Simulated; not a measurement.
# Tuning the hybrid under G0W0: MoS2 (P6_3/mmc), part 2 of 2

How do the start's gap and the G0W0 gap of MoS2 (P6_3/mmc) follow the exact-exchange fraction?

G0W0 on a series of starts, plane waves, PAW. Known limits of the many-body steps: not at the basis limit; no spin-orbit coupling; coarse k mesh.

So far. Step 6 (Start PBE with 50 % exact exchange): Against the run with 6×6×2 mesh, 447 empty bands, screening to 150 eV on PBE with 40 % exact exchange, the gap moves by +0.13 eV, while the start moved by +0.48 eV.

The database entry behind the starting cell differs from later determinations by our own check (about 0.3 % long), so it need not match the best structure at ambient conditions.

In doubt: masses and optical values from hybrid runs of this build are listed as unsure, which bears on the screening that GW takes from such a start.

## (7) Start PBE with 75 % exact exchange

This step: G0W0 on PBE (exact-exchange fraction 0.75), plane waves, PAW.

input.yaml reads:

```yaml
crystal:
  lattice:
    - [3.169, 0.0, 0.0]
    - [-1.5845, 2.7444345046, 0.0]
    - [0.0, 0.0, 12.324]
  atoms:
    - { symbol: Mo, position: [0.3333333333, 0.6666666667, 0.25] }
    - { symbol: Mo, position: [0.6666666667, 0.3333333333, 0.75] }
    - { symbol: S, position: [0.3333333333, 0.6666666667, 0.623] }
    - { symbol: S, position: [0.6666666667, 0.3333333333, 0.123] }
    - { symbol: S, position: [0.3333333333, 0.6666666667, 0.877] }
    - { symbol: S, position: [0.6666666667, 0.3333333333, 0.377] }
kpoints:
  mp_grid: { grid: [6, 6, 2] }
hamiltonian:
  xc: { exchange: pbe, correlation: pbe, exx: { coeff: 0.75 } }
scf:
  occupations: { method: fixed }
gw:
  n_empty_bands: 447
  ecut_chi: 150.0
  qp_bands: [v2, c2]
  qp_kpoints: band_edges
  screening: { model: contour_deformation }
```

On the command line:

```sh
> dft run input.yaml --threads 3 --pin off --max-ram 92160MiB --backend cuda --events-out ev --progress --plain --runs-dir out --devices 1 --max-vram 13GiB  # rebuilt from the run's record
```

Numbers of over 12 decimals in the logs are rounded to 6 here.

The program printed:

```text
GPUs: using 1 of 1 available (devices: 1).
[...]
GPU FFT provider: cuFFT
GPU libraries: cuBLAS 13.8.2, cuFFT 12.4.0, cuSOLVER 12.3.4
Crystal: 6 atoms, lattice volume = 107.183 Å³
Basis set: ecut = 420 eV, 2081 PW (Γ)
Bands: 32, of which v1, the nominal top of the filled ones, is band 26 counted from 1 (25 counted from 0)
Symmetry: 24 space group operations
[...]
k-points: 14 of 72
[...]
1    27     15.2562   -13.1464    -3.9227   -15.6012  0.8354    13.7991    13.7883  root
     1    28     15.2562   -13.1464    -3.9227   -15.6012  0.8354    13.7991    13.7883  root
[...]
13    25      8.1271   -18.6506     0.1418   -19.7332  0.8391     9.3470     9.3515  root
    13    26      8.1271   -18.6506     0.1418   -19.7332  0.8391     9.3470     9.3515  root
    13    27     13.1060   -15.7852    -3.2965   -18.1436  0.8337    12.1712    12.1678  root
    13    28     13.1060   -15.7852    -3.2965   -18.1436  0.8337    12.1712    12.1678  root
[key lines of the parts left out:]
Free energy (F): -13544.453325 eV
Fermi energy:    8.546997 eV
```

Elapsed: 69 s, on 1 × NVIDIA H100 80GB HBM3 (shared by 6 runs) with 3 threads of AMD EPYC 7R13 (Zen 3), shared host; peak memory 2 GiB; 89 s of CPU time.

Numbers from this step:

```
bands summed                                 : 473
RPA ε∞ on this mesh (eigenvalues)            : 3.480, 6.428, 6.428
plane waves in the screening matrix          : 463
G0W0 gap on the mesh                         : 2.167 eV
k of the valence top                         : 0, 0, 0
k of the conduction bottom                   : 0.3333, 0.3333, 0
starting gap on the mesh                     : 4.558 eV
least direct G0W0 gap on the computed points : 2.717 eV
```

Against the run with 6×6×2 mesh, 447 empty bands, screening to 150 eV on PBE with 50 % exact exchange, the gap moves by +0.25 eV, while the start moved by +1.21 eV.

## (8) Start Hartree-Fock

This step: G0W0 on Hartree-Fock, plane waves, PAW.

Changes to input.yaml since step 7:

```diff
@@ -15,3 +15,3 @@
 hamiltonian:
-  xc: { exchange: pbe, correlation: pbe, exx: { coeff: 0.75 } }
+  xc: hf
 scf:
```

The program printed:

```text
GPUs: using 1 of 1 available (devices: 1).
[...]
GPU FFT provider: cuFFT
GPU libraries: cuBLAS 13.8.2, cuFFT 12.4.0, cuSOLVER 12.3.4
Crystal: 6 atoms, lattice volume = 107.183 Å³
Basis set: ecut = 420 eV, 2081 PW (Γ)
Bands: 32, of which v1, the nominal top of the filled ones, is band 26 counted from 1 (25 counted from 0)
Symmetry: 24 space group operations
[...]
k-points: 14 of 72
[...]
1    27     17.6342   -13.0754    -3.5740   -13.1007  0.8516    14.1331    14.0855  root
     1    28     17.6342   -13.0754    -3.5740   -13.1007  0.8516    14.1331    14.0855  root
[...]
13    25      9.0368   -18.4196     0.2599   -18.3440  0.8579     9.2211     9.2212  root
    13    26      9.0368   -18.4196     0.2599   -18.3440  0.8579     9.2211     9.2212  root
    13    27     14.7993   -15.9591    -2.7787   -16.0349  0.8525    12.1157    12.0963  root
    13    28     14.7993   -15.9591    -2.7787   -16.0349  0.8525    12.1157    12.0963  root
[key lines of the parts left out:]
Free energy (F): -13361.528927 eV
Fermi energy:    9.145647 eV
```

Run time: 72 s. Hardware: 1 × NVIDIA H100 80GB HBM3 (shared by 6 runs) with 3 threads; peak memory 2.2 GiB; 95 s of CPU time.

Numbers from this step:

| Property | Result |
| --- | --- |
| bands summed | 473 |
| RPA ε∞ on this mesh (eigenvalues) | 3.109, 5.465, 5.465 |
| plane waves in the screening matrix | 463 |
| G0W0 gap on the mesh | 2.207 eV |
| k of the valence top | 0, 0, 0 |
| k of the conduction bottom | 0.3333, 0.3333, 0 |
| starting gap on the mesh | 5.652 eV |
| least direct G0W0 gap on the computed points | 2.779 eV |

Against the run with 6×6×2 mesh, 447 empty bands, screening to 150 eV on PBE with 75 % exact exchange, the gap moves by +0.04 eV, while the start moved by +1.09 eV.

## (9) The series

All with 6×6×2 mesh, 447 empty bands, screening to 150 eV. The hybrids mix exact exchange into PBE; the row at zero is PBE, and that at one is Hartree-Fock, without correlation. Times are wall times on 1 × NVIDIA H100 80GB HBM3 (shared by 6 runs) with 3 threads of AMD EPYC 7R13 (Zen 3), shared host, good to a factor of about two.

```csv
exact-exchange fraction,starting gap (eV),G0W0 gap (eV),shift (eV),mean RPA ε∞,time
0,0.89,1.24,+0.36,12.08,23 s
0.15,1.61,1.45,−0.15,9.55,86 s
0.2,1.86,1.52,−0.34,8.94,83 s
0.4,2.87,1.78,−1.09,7.18,70 s
0.5,3.35,1.91,−1.44,6.56,58 s
0.75,4.56,2.17,−2.39,5.45,69 s
1,5.65,2.21,−3.45,4.68,72 s
```

The parts of the quasiparticle energy at the two band edges (eV; QP = start + Σx + Σc − Vxc):

| run | edge | start | Σx | Σc | Vxc | Z | QP |
| --- | --- | --- | --- | --- | --- | --- | --- |
| PBE | valence top | 10.90 | -19.74 | 0.47 | -19.18 | 0.74 | 10.81 |
| PBE | conduction bottom | 11.78 | -13.37 | -3.92 | -17.56 | 0.75 | 12.05 |
| Hartree-Fock | valence top | 9.02 | -20.18 | 0.91 | -20.14 | 0.85 | 9.89 |
| Hartree-Fock | conduction bottom | 14.80 | -15.96 | -2.78 | -16.04 | 0.85 | 12.09 |

For a hybrid start, Vxc holds its share of exact exchange. Where G0W0 reorders the edges (Hartree-Fock), the two states listed lie further apart at the start than the starting gap.

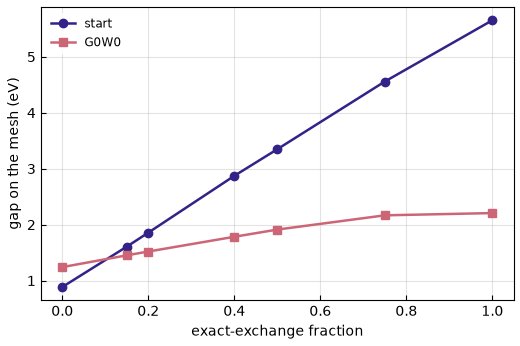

Starting and G0W0 gaps against the exact-exchange fraction.

## (10) What came out

```yaml
pbe: start 0.89 eV, G0W0 1.24 eV
pbe_with_15_exact_exchange: start 1.61 eV, G0W0 1.45 eV
pbe_with_20_exact_exchange: start 1.86 eV, G0W0 1.52 eV
pbe_with_40_exact_exchange: start 2.87 eV, G0W0 1.78 eV
pbe_with_50_exact_exchange: start 3.35 eV, G0W0 1.91 eV
pbe_with_75_exact_exchange: start 4.56 eV, G0W0 2.17 eV
hartree_fock: start 5.65 eV, G0W0 2.21 eV
known_limits: not at the basis limit; no spin-orbit coupling; coarse k mesh
```

In words: From 0 to 1 the starting gap changes by +4.77 eV and the G0W0 gap by +0.97 eV, while the mean ε∞ goes from 12.08 to 4.68. The correction changes sign near 0.10, where start and G0W0 agree at about 1.39 eV; one over ε∞ there is 0.10. Bands and cutoff are finite, so the gap is not at the basis limit. The miss can reach some tenths of an eV and take either sign; the mesh is an error of its own. The 6×6×2 mesh is coarse for this cell (its supercell is 19 Å along the shortest edge). The RPA ε∞ on it, from the PBE start, is 6.23 and 15.01; such meshes misread the long-range screening, most where the gap is narrow. The program warns that the mesh is coarse for exact exchange, which bears on the hybrid start's gap. The many-body steps are scalar-relativistic: spin-orbit coupling is not in them.

[Paths, hosts, dates, memory and timing lines, banners, echoed tables and standing remarks are left out of the program output.]

[Logs are printed without paths, hosts, clocks, repeated set-up lines and the standing remarks that a program may print on its own settings, such as how far it seeks lower states.]

[Runs of the session that timed out or met a known fault of the program may be left out.]

[Cells called generated may have been cut or substituted from an entry of the Crystallography Open Database or the Materials Project.]

[Hosts, paths, dates, database ids (printed as entryN), source tags and the programs' standing remarks are cut or masked in the printed files.]
